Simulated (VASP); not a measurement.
# How the atoms of ZrSe₃ vibrate

ZrSe₃ (space group P2₁/m, No. 11), with a = 5.384 Å, b = 3.726 Å, c = 9.472 Å and β = 97.4°. The arrows show how the atoms move in one of the vibrations at the zone centre; half a period later all arrows turn round. Modes computed with PBEsol in VASP (4 × 6 × 4 k-points), at the computed lattice constants.

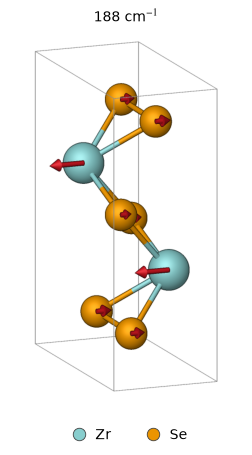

The mode at 188 cm⁻¹: Zr has 72 % of the kinetic energy.

Its layers are held together partly by dispersion forces, which PBEsol leaves out, so spacings and soft modes between them are uncertain.

Cost of the run (VASP, finite displacements, PBEsol, ZrSe3, 8 atoms, k-mesh 4×6×4, cutoff 450 eV): 5.7 min of wall time on 8 MPI ranks of Intel Xeon 6975P-C (Granite Rapids), shared host.
